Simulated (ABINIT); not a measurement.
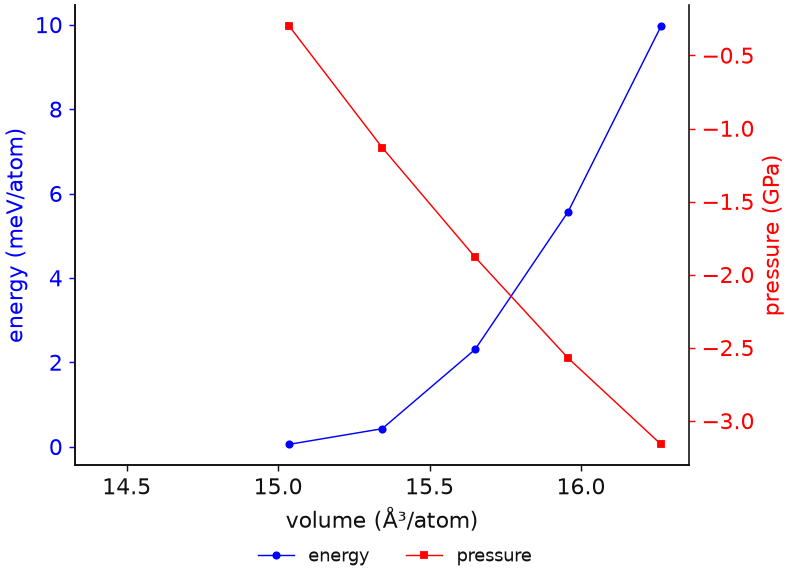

The picture above shows the energy and pressure against volume for Li₂S, space group Fm-3m (No. 225).

Cell as given: a = 4.023 Å, b = 4.023 Å, c = 4.023 Å, α = 60.00°, β = 60.00°, γ = 60.00°; 3 atoms.

How it was computed, with ABINIT 10.8.3: plane-wave DFT, no spin polarisation; energies at scaled volumes of the given cell, shape and fractions fixed, counted from the fit's minimum, third-order Birch-Murnaghan fit. Level: PBEsol.

k mesh 8×8×8; occupations Fermi–Dirac; smearing width 0.05 eV; potentials JTH PAW PBE v2.0; wave cutoff 544.2 eV; program settings ecut fine grid 1088.46 eV.

The points at volume 14.42 Å³/atom and 14.73 Å³/atom are left out of the plot. What values does the calculation give there?

| volume (Å³/atom) | energy (meV/atom) | pressure (GPa) |
| --- | --- | --- |
| 14.42 | 4.57 | 1.62 |
| 14.73 | 1.37 | 0.62 |

Caveats: pressures at fixed basis lie under the slope of the energies.

Time and hardware: the PBEsol equation of state behind this (3 atoms in its input) needed 1.7 min of wall time on one thread of Arm Neoverse V1. Command: `abinit run.abi > log 2>&1`. The host was shared, so the time is rough.
